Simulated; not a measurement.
**hypothetical Cr3In: parallel and opposed starts**

Wanted: the moments of hypothetical Cr3In and the energy of each order that was tried.

Calculated with an electronic-structure code; r²SCAN; plane-wave spin-polarised DFT, collinear, default PAW files, relaxation of atoms and cell.

**1. Starting point**

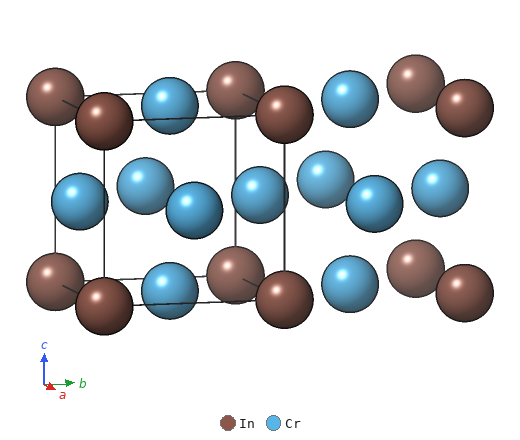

Start, viewed slightly off an axis; indium brown, chromium blue. 1×2×1 cells are drawn. Some periodic images of atoms are drawn too.

**2. Coarse relaxation**

Cell and atoms are relaxed together, until forces and stress fall under their thresholds.

input.yaml

```yaml
crystal:
  lattice:
    - [3.856286, 0.0, 0.0]
    - [0.0, 3.856286, 0.0]
    - [0.0, 0.0, 3.856286]
  atoms:
    - { symbol: In, position: [0.0, 0.0, 0.0] }
    - { symbol: Cr, position: [0.5, 0.0, 0.5], spin: 2.5 }
    - { symbol: Cr, position: [0.0, 0.5, 0.5], spin: 2.5 }
    - { symbol: Cr, position: [0.5, 0.5, 0.0], spin: 2.5 }
magnetization:
  spin_polarized: true
kpoints:
  mp_grid: { grid: [8, 8, 8] }
hamiltonian:
  xc: r2scan
scf:
  occupations: { method: fermi_dirac, width: 0.15 }
  lower_state_search: "off"
relax:
  adjacent_minimum: "off"
  f_tol: 0.05
  max_steps: 40
  cell: { stress_tol: 0.5 }
```

The run is started by

```sh
dft run input.yaml --threads 2 --pin off --max-ram 5120MiB --backend cpu --events-out ev --progress --plain --runs-dir out
```

Numbers of over 12 decimals in the logs are rounded to 6 here.

What it wrote:

```text
band count auto-derived: 39 (N_el = 55.0; filled up to band 28; 38 by the electrons, moments and atoms)
Engine: dft, aarch64-unknown-linux-gnu
Pseudopotentials: kind: paw
Pseudopotential: In, paw, valence charge 13, recommended cutoff 500 eV (meta_gga), In.paw
Pseudopotential: Cr, paw, valence charge 14, recommended cutoff 500 eV (meta_gga), Cr.paw
Functional definition: r2SCAN
  parameter k0 = 0.174
  parameter k1 = 0.065
  parameter a1 = 4.9479
  exchange = r2scan_x(k0 = k0, k1 = k1, a1 = a1)
  correlation = r2scan_c
Crystal: 4 atoms, lattice volume = 57.347 Å³
Basis set: ecut = 500 eV, 1419 PW (Γ), exchange–correlation on 120×120×120 points (64 copies of the dense FFT grid, shifted against one another)
Bands: 39, of which v1, the nominal top of the filled ones, is band 28 counted from 1 (27 counted from 0)
Symmetry: 48 space group operations
Space group: Pm-3m (ITA 221), of the structure as read, at distance tolerance 3.9e-5 Å
Magnetic group: BNS 221.92 (UNI 1594), of the structure as read, at distance tolerance 3.9e-5 Å
k-points: 35 of 512
Non-local potential: In, projectors of the file, l = 0: 2, l = 1: 2, l = 2: 2, l = 3: 2
Non-local potential: Cr, projectors of the file, l = 0: 3, l = 1: 2, l = 2: 3, l = 3: 1
PAW form: soft (Blöchl's): semilocal exchange-correlation on the pseudo side does not see the compensation charge
PAW frozen core: In, regenerated for the run's functional (the file was generated under x = pbe(κ = 0.804, μ = 0.219515), c = pbe(β = 0.066725))
PAW frozen core: Cr, regenerated for the run's functional (the file was generated under x = pbe(κ = 0.804, μ = 0.219515), c = pbe(β = 0.066725))
PAW one-centre angular grid: In, 590 points (default); XC on 289 of its mesh's 2783 points in the sphere
PAW one-centre angular grid: Cr, 590 points (default); XC on 160 Gauss nodes
Initial density: superposition of atomic densities (chi_scale 0.1, normalization cell)
Starting moments: Σ|m| = 7.5 μB on 3 of 4 sites
Initial wavefunctions: pseudopotential atomic-orbital guess
Functional: x = r2scan, c = r2scan; τ floored in thin density (d = 2e-4 eV/Å³)
SCF iter   1: F=-15747.245700 eV  HF=-15759.329810 eV  |F-HF|=1.21e1  |Δ(HF+E_count)|=         —  Δρ=1.58e-1 (↑1.58e-1 ↓3.85e-2)  dr2=1.63e1  dr2_τ=1.57e-1  dr2_m=3.04e0  M=5.136 μB ∫|m|=5.276 μB  β_m=0.30  ethr=3.10e-3  ⟨swp⟩=5.1  Hψ=8989  notcnv=0
preconditioner: auto → Kerker (q_TF=auto, 2.709 Å⁻¹)  [metal: Δε(μ)=0.006 eV  Ē_g=10.694 eV  σ=0.150 eV  W_gap=0.01  n_scr=18 (ndim 8)  ℏωp=27.3 eV  f_vac=0.000  D(μ)=6.87/eV (n_scr^D=92)]
spin=Collinear: Kerker preconditioning applied to the charge; magnetization (m = ρ↑ − ρ↓) channel mixes plain (no charge-response kernel on spin).
SCF iter   2: F=-15755.660769 eV  HF=-15756.652975 eV  |F-HF|=9.92e-1  |Δ(HF+E_count)|=    2.68e0  Δρ=6.14e-2 (↑6.14e-2 ↓2.72e-2)  dr2=2.84e0  dr2_τ=4.79e-2  dr2_m=5.56e-1  M=5.871 μB ∫|m|=6.029 μB  β_m=0.30  ethr=3.10e-3  ⟨swp⟩=2.5  Hψ=6053  notcnv=0  defer=51  κ⁻¹=1.0e0(r=1)
SCF iter   3: F=-15756.837821 eV  HF=-15756.676434 eV  |F-HF|=1.61e-1  |Δ(HF+E_count)|=   2.35e-2  Δρ=2.20e-2 (↑1.64e-2 ↓2.20e-2)  dr2=3.28e-1  dr2_τ=1.41e-2  dr2_m=9.62e-2  M=6.203 μB ∫|m|=6.393 μB  β_m=0.30  ethr=3.10e-3  ⟨swp⟩=2.6  Hψ=5100  notcnv=0  defer=52  κ⁻¹=2.2e-3(r=2)
SCF iter   4: F=-15756.880526 eV  HF=-15756.851841 eV  |F-HF|=2.87e-2  |Δ(HF+E_count)|=   1.75e-1  Δρ=1.24e-2 (↑1.08e-2 ↓1.24e-2)  dr2=1.36e-1  dr2_τ=4.27e-3  dr2_m=3.49e-2  M=6.370 μB ∫|m|=6.590 μB  β_m=1.00  ethr=5.96e-4  ⟨swp⟩=2.2  Hψ=5903  notcnv=0  defer=38  κ⁻¹=1.3e-4(r=3)
SCF iter   5: F=-15756.955465 eV  HF=-15756.940220 eV  |F-HF|=1.52e-2  |Δ(HF+E_count)|=   8.84e-2  Δρ=3.33e-3 (↑3.02e-3 ↓3.33e-3)  dr2=1.05e-2  dr2_τ=3.02e-4  dr2_m=2.71e-3  M=6.402 μB ∫|m|=6.695 μB  β_m=1.00  ethr=2.48e-4  ⟨swp⟩=2.1  Hψ=5561  notcnv=0  defer=28  κ⁻¹=4.6e-5(r=4)
[...]
relax step   1: F+E_penalty+E_count = -15757.06966835 eV  Δ(F+E_penalty+E_count) = +0.000e0 eV  max|allowed force component| = 7.455e-29 eV/Å  Δτ_max = 0.0000 Å  P = +25.147 GPa  Ω = 57.347 Å³  (39 SCF iters, dr2 threshold 1.00e-7 eV, accepted)
[...]
relax step   2: F+E_penalty+E_count = -15757.91320303 eV  Δ(F+E_penalty+E_count) = -8.435e-1 eV  max|allowed force component| = 1.762e-29 eV/Å  Δτ_max = 0.0000 Å  P = +6.062 GPa  Ω = 66.149 Å³  energy of the carried Pulay correction = -3.459e-3 eV  (12 SCF iters, dr2 threshold 4.00e-7 eV, accepted)
[...]
relax step   4: F+E_penalty+E_count = -15757.98560322 eV  Δ(F+E_penalty+E_count) = -2.095e-3 eV  max|allowed force component| = 5.548e-29 eV/Å  Δτ_max = 0.0000 Å  P = +0.127 GPa  Ω = 70.219 Å³  energy of the carried Pulay correction = -4.898e-3 eV  (8 SCF iters, dr2 threshold 4.00e-7 eV, accepted)
[...]
relax step   5: F+E_penalty+E_count = -15757.99301071 eV  Δ(F+E_penalty+E_count) = -7.407e-3 eV  max|allowed force component| = 2.630e-29 eV/Å  Δτ_max = 0.0000 Å  P = +0.165 GPa  Ω = 70.219 Å³  stress off target by 1.65e-1 GPa  SCF on the basis re-selected at this cell (its energy is not comparable with the rows above)  (11 SCF iters)
basis re-selected at this cell: Δ(F+E_penalty+E_count) = -7.407e-3 eV, ΔP = +0.037 GPa vs the last step (what re-selecting the basis moved, of the pressure what is left beyond the Pulay correction that the steps carried, after the strain that the cell walked since its last selection, with what the two solves' SCF thresholds leave and, on support functions, any second-order correction that the steps lacked; it is no measure of the basis error at this ecutwfc). The dense FFT grid was sized anew with the basis: this SCF ran on 32×32×32 points, the steps before it on 30×30×30, so part of this shift can come from that change (see relax.cell in the input reference). [rest of the remark cut]
SCF converged after 11 iterations
Stability not checked: this state was not tested for a lower state beside it, because the mixer in use, unlike msr1, does not test its closes by its own steps (another_mixer; see scf.mixing.algorithm and scf.lower_state_search)
Magnetization: 11.1916 μB (33.0958 up, 21.9042 down)
Absolute magnetization: 11.8775 μB (∫|ρ↑−ρ↓|, with the PAW one-centre terms)
Spin contamination: 0.2930 ħ² per cell (⟨S²⟩ above its minimum at these occupations)
Per-site moments (μB) at R_I (Å): [(-0.200946, 1.203356), (3.596997, 1.203356), (3.596997, 1.203356), (3.596997, 1.203356)]
Free energy (F): -15757.993011 eV
Harris-Foulkes:  -15757.993011 eV  (|F-HF|=4.21e-9)
Internal energy: -15757.759176 eV  (E = F + TS)
E sigma→0 (E₀):  -15757.876093 eV
Entropy (-TS):   -0.233835 eV (-58.459 meV/atom)
Fermi energy:    12.954830 eV
--- Per-component energies (eV) ---
  E_band       = -703.137563
  E_kinetic    = 1268.962863
  E_local      = -5496.053631  (includes V_loc(G=0)·N_el)
  E_nonlocal   = 622.928138
  E_hartree    = 2315.841188
  E_xc         = -608.251938
  E_vxc        = -700.260770  (∫ρ·V_xc dr)
  E_paw        = -7807.369273  (= ΣΔE_a)
  E_vpaw       = -1076.387843  (= ΣTr[D̂ρ^β])
  E_aug_tail   = 0.000707  (compensation charges beyond the density's cutoff)
  E_vtau       = 45.991920  (kinetic-family band-sum trace: ∫τ·v_τ [+ j·A + Jᵃ·Aᵃ] dr)
  E_ewald      = -6053.965795
  E_core_change = 0.148564  (= ΣΔE_core)
  E_smearing   = -0.233835  (= −TS)
  E_closure    = 0.000000  (closes the sum)
  Σ components = -15757.993011   (vs F -15757.993011, Δ=0.00e0)
--- Forces (eV/Å), atoms counted from 1 ---
  atom   1  In     0.00000000     0.00000000     0.00000000
  atom   2  Cr    -0.00000000    -0.00000000    -0.00000000
  atom   3  Cr     0.00000000    -0.00000000     0.00000000
  atom   4  Cr    -0.00000000     0.00000000     0.00000000
  max |Σ_I F_I| component: 3.00e-29 eV/Å
--- Stress (GPa, compression-positive) ---
        0.164641      -0.000000       0.000000
       -0.000000       0.164641       0.000000
        0.000000       0.000000       0.164641
  P = ⅓ Tr σ = 0.1646 GPa (1.646 kbar)
--- Relaxed structure (4 steps of the walk, 4 accepted, 1 SCFs on fresh bases) ---
  F+E_penalty+E_count = -15757.99301071 eV   max|allowed force component| = 2.630e-29 eV/Å   (the final SCF, on the basis selected at the relaxed cell)
  cell:  # Å, volume = 70.2192 Å³
    - [4.125582, 0, 0]
    - [0, 4.125582, 0.0]
    - [0, 0.0, 4.125582]
  atoms:
    - { symbol: In, position: [0, 0, 0] }
    - { symbol: Cr, position: [0.500000, 0, 0.500000] }
    - { symbol: Cr, position: [0, 0.500000, 0.500000] }
    - { symbol: Cr, position: [0.500000, 0.500000, 0] }
```

The job ended after 98 s (2 threads of Arm Neoverse V1, shared host; peak memory 0.64 GiB; 3.2 min of CPU time).

Step by step:

```
step  energy less that of the first step (eV)  largest force component (eV/Å)  pressure (GPa)  volume (Å³)
   1                                   0.0000                          0.0000           25.15        57.35
   2                                  -0.8435                          0.0000            6.06        66.15
   3                                  -0.9138                          0.0000            0.97        69.53
   4                                  -0.9159                          0.0000            0.13        70.22
  5*                                  -0.9233                          0.0000            0.16        70.22
```

Relaxation steps marked * repeat the geometry before them on a plane-wave basis chosen anew for their cell, so energy and pressure can jump there.

Forces are held to the 48 operations that the run works with; a distortion that breaks them can't arise in this run.

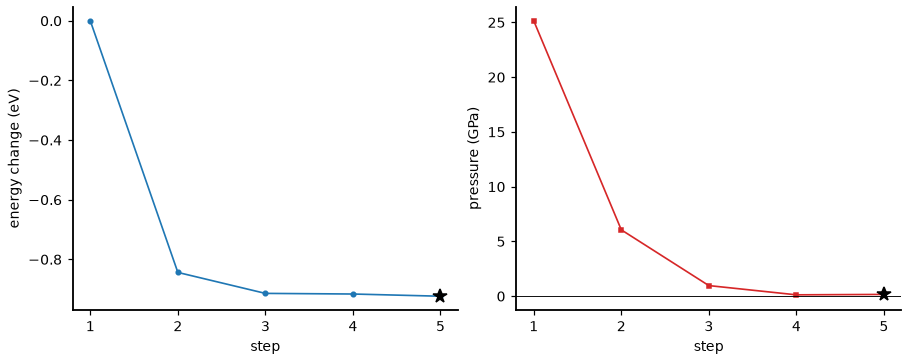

Energy and pressure along the relaxation. Stars mark steps on a basis chosen anew.

```csv
"conventional cell, symmetrised",before,after,change
a (Å),3.856,4.126,+7.0 %
b (Å),3.856,4.126,+7.0 %
c (Å),3.856,4.126,+7.0 %
volume (Å³/atom),14.34,17.55,+22.4 %
```

The relaxed structure:

```xyz
4
Lattice="4.1256 0.0000 0.0000 0.0000 4.1256 0.0000 0.0000 0.0000 4.1256" Properties=species:S:1:pos:R:3 pbc="T T T"
In    0.0000    0.0000    0.0000
Cr    2.0628    0.0000    2.0628
Cr    0.0000    2.0628    2.0628
Cr    2.0628    2.0628    0.0000
```

The relaxation ends with a pressure of 0.16 GPa.

**3. Relaxing the structure**

This relaxation starts from the cell in which the run before ended, with a plane-wave basis chosen for that cell.

input.yaml, the sections that differ from step 2:

```yaml
crystal:
  lattice:
    - [4.12558242, 0.0, 0.0]
    - [0.0, 4.12558242, 0.0]
    - [0.0, 0.0, 4.12558242]
  atoms:
    - { symbol: In, position: [0.0, 0.0, 0.0] }
    - { symbol: Cr, position: [0.5, 0.0, 0.5], spin: 2.5 }
    - { symbol: Cr, position: [0.0, 0.5, 0.5], spin: 2.5 }
    - { symbol: Cr, position: [0.5, 0.5, 0.0], spin: 2.5 }
kpoints:
  mp_grid: { grid: [12, 12, 12] }
relax:
  adjacent_minimum: "off"
  f_tol: 0.01
  max_steps: 60
  cell: {}
# magnetization, hamiltonian, scf: as in step 2
```

What it wrote:

```text
[...]
Crystal: 4 atoms, lattice volume = 70.219 Å³
Basis set: ecut = 500 eV, 1791 PW (Γ), exchange–correlation on 128×128×128 points (64 copies of the dense FFT grid, shifted against one another)
Bands: 39, of which v1, the nominal top of the filled ones, is band 28 counted from 1 (27 counted from 0)
Symmetry: 48 space group operations
[...]
k-points: 84 of 1728
[...]
Starting moments: Σ|m| = 7.5 μB on 3 of 4 sites
[...]
SCF iter   1: F=-15744.796538 eV  HF=-15759.102030 eV  |F-HF|=1.43e1  |Δ(HF+E_count)|=         —  Δρ=1.22e-1 (↑1.22e-1 ↓4.41e-2)  dr2=1.85e1  dr2_τ=1.24e-1  dr2_m=1.37e0  M=6.505 μB ∫|m|=6.665 μB  β_m=0.30  ethr=3.10e-3  ⟨swp⟩=5.1  Hψ=21269  notcnv=0
[...]
SCF iter  16: F=-15757.991567 eV  HF=-15757.991567 eV  |F-HF|=3.83e-8  |Δ(HF+E_count)|=   5.87e-6  Δρ=4.89e-6 (↑4.89e-6 ↓3.98e-6)  dr2=6.11e-8  dr2_τ=5.33e-10  dr2_m=1.33e-9  M=11.176 μB ∫|m|=11.863 μB  ethr=1.82e-10  ⟨swp⟩=4.5  Hψ=18651  notcnv=0
SCF 1 converged in 16 iterations: F = -15757.991567 eV  dr2 = 6.11e-8
[...]
relax step   1: F+E_penalty+E_count = -15757.99156749 eV  Δ(F+E_penalty+E_count) = +0.000e0 eV  max|allowed force component| = 5.640e-29 eV/Å  Δτ_max = 0.0000 Å  P = +0.115 GPa  Ω = 70.219 Å³  (16 SCF iters, dr2 threshold 1.00e-7 eV, accepted)
[...]
relax step   2: F+E_penalty+E_count = -15757.99150298 eV  Δ(F+E_penalty+E_count) = +6.451e-5 eV  max|allowed force component| = 2.071e-29 eV/Å  Δτ_max = 0.0000 Å  P = -0.092 GPa  Ω = 70.394 Å³  energy of the carried Pulay correction = -7.655e-5 eV  (7 SCF iters, dr2 threshold 3.29e-8 eV, accepted)
[...]
relax step   4: F+E_penalty+E_count = -15757.99160882 eV  Δ(F+E_penalty+E_count) = -4.929e-5 eV  max|allowed force component| = 8.086e-30 eV/Å  Δτ_max = 0.0000 Å  P = +0.000 GPa  Ω = 70.316 Å³  stress off target by 1.94e-4 GPa  SCF on the basis re-selected at this cell (its energy is not comparable with the rows above)  (7 SCF iters)
[...]
SCF converged after 7 iterations
[...]
Magnetization: 11.1812 μB (33.0906 up, 21.9094 down)
Absolute magnetization: 11.8732 μB (∫|ρ↑−ρ↓|, with the PAW one-centre terms)
[...]
Per-site moments (μB) at R_I (Å): [(-0.202847, 1.203909), (3.595980, 1.203909), (3.595980, 1.203909), (3.595980, 1.203909)]
Free energy (F): -15757.991609 eV
[...]
Internal energy: -15757.755687 eV  (E = F + TS)
E sigma→0 (E₀):  -15757.873648 eV
Entropy (-TS):   -0.235922 eV (-58.980 meV/atom)
Fermi energy:    12.926898 eV
[...]
--- Stress (GPa, compression-positive) ---
        0.000194       0.000000      -0.000000
        0.000000       0.000194      -0.000000
       -0.000000      -0.000000       0.000194
  P = ⅓ Tr σ = 0.0002 GPa (0.002 kbar)
--- Relaxed structure (3 steps of the walk, 3 accepted, 1 SCFs on fresh bases) ---
[...]
cell:  # Å, volume = 70.3160 Å³
    - [4.127477, 0, 0]
    - [0, 4.127477, 0.0]
    - [0, 0.0, 4.127477]
  atoms:
    - { symbol: In, position: [0, 0, 0] }
    - { symbol: Cr, position: [0.5, 0, 0.5] }
    - { symbol: Cr, position: [0, 0.5, 0.5] }
    - { symbol: Cr, position: [0.5, 0.5, 0] }
```

The job ended after 2.2 min (2 threads; peak memory 0.81 GiB; 4.1 min of CPU time).

Little changed from the start: no atom moved by 0.005 Å and no cell edge by 0.1 %.

**4. Start 1: ferro +++**

A self-consistent run from these starting moments shows which magnetic state they lead to.

All moments start parallel, the simplest order.

input.yaml, the sections that differ from step 3:

```yaml
crystal:
  lattice:
    - [4.12747662, 0.0, 0.0]
    - [0.0, 4.12747662, 0.0]
    - [0.0, 0.0, 4.12747662]
  atoms:
    - { symbol: In, position: [0.0, 0.0, 0.0] }
    - { symbol: Cr, position: [0.5, 0.0, 0.5], spin: 2.5 }
    - { symbol: Cr, position: [0.0, 0.5, 0.5], spin: 2.5 }
    - { symbol: Cr, position: [0.5, 0.5, 0.0], spin: 2.5 }
checkpoint:
  write: ground.run
  compress: false
  write_wavefunctions: false
  write_every: 100000
# magnetization, kpoints, hamiltonian, scf: as in step 3
# relax: removed
```

What it wrote:

```text
[...]
Crystal: 4 atoms, lattice volume = 70.316 Å³
Basis set: ecut = 500 eV, 1791 PW (Γ), exchange–correlation on 128×128×128 points (64 copies of the dense FFT grid, shifted against one another)
Bands: 39, of which v1, the nominal top of the filled ones, is band 28 counted from 1 (27 counted from 0)
Symmetry: 48 space group operations
[...]
k-points: 84 of 1728
[...]
Starting moments: Σ|m| = 7.5 μB on 3 of 4 sites
[...]
SCF iter   1: F=-15744.782354 eV  HF=-15759.094009 eV  |F-HF|=1.43e1  |Δ(HF+E_count)|=         —  Δρ=1.22e-1 (↑1.22e-1 ↓4.42e-2)  dr2=1.85e1  dr2_τ=1.24e-1  dr2_m=1.35e0  M=6.517 μB ∫|m|=6.677 μB  β_m=0.30  ethr=3.10e-3  ⟨swp⟩=5.2  Hψ=21281  notcnv=0
[...]
SCF iter  16: F=-15757.991609 eV  HF=-15757.991609 eV  |F-HF|=3.53e-8  |Δ(HF+E_count)|=   6.11e-6  Δρ=4.85e-6 (↑4.85e-6 ↓3.95e-6)  dr2=6.04e-8  dr2_τ=5.18e-10  dr2_m=1.28e-9  M=11.181 μB ∫|m|=11.869 μB  ethr=1.82e-10  ⟨swp⟩=3.0  Hψ=16180  notcnv=0
SCF 1 converged in 16 iterations: F = -15757.991609 eV  dr2 = 6.04e-8
[...]
this state was not tested for a lower state beside it, because the mixer in use, unlike msr1, does not test its closes by its own steps (another_mixer; see scf.mixing.algorithm and scf.lower_state_search)
SCF converged after 16 iterations
Magnetization: 11.1812 μB (33.0906 up, 21.9094 down)
Absolute magnetization: 11.8731 μB (∫|ρ↑−ρ↓|, with the PAW one-centre terms)
[...]
Per-site moments (μB) at R_I (Å): [(-0.202841, 1.203909), (3.595968, 1.203909), (3.595968, 1.203909), (3.595968, 1.203909)]
Free energy (F): -15757.991609 eV
[...]
Internal energy: -15757.755685 eV  (E = F + TS)
E sigma→0 (E₀):  -15757.873647 eV
Entropy (-TS):   -0.235924 eV (-58.981 meV/atom)
Fermi energy:    12.926895 eV
[...]
```

The job ended after 45 s (2 threads; peak memory 0.75 GiB; 87 s of CPU time).

Site moment by atom:

```
atom  site moment (μB)
 In1             -0.20
 Cr2              3.60
 Cr3              3.60
 Cr4              3.60
```

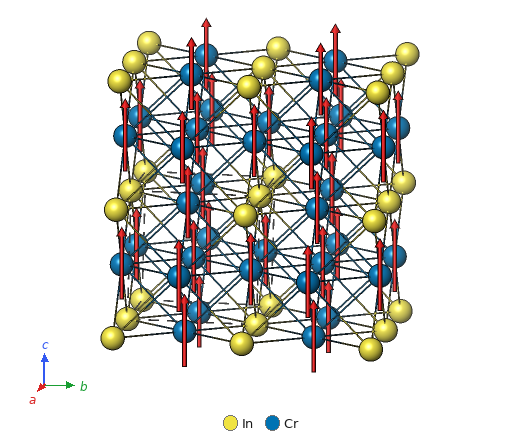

Site moment as arrows, the longest 3.60 μB. Up and down stand for the sign. Arrows give size and sign along the axis of quantisation, drawn up and down the page. 2×2×2 cells are drawn. Some periodic images of atoms are drawn too.

The run ends ferromagnetic, with moments up to 3.60 μB.

(Continued in part 2 of 2.)

[Logs and program files are shortened in this print: banners, set-up blocks, solver, clock and traceback lines can be left out without a mark of their own.]

[Logs are printed without paths, hosts, clocks, repeated set-up lines and the standing remarks that a program may print on its own settings, such as how far it seeks lower states.]

[Hosts, paths, dates, database ids (printed as entryN), source tags and the programs' standing remarks are cut or masked in the printed files.]

[Where a cell is said to come from a database of computed structures, the database is the Materials Project.]
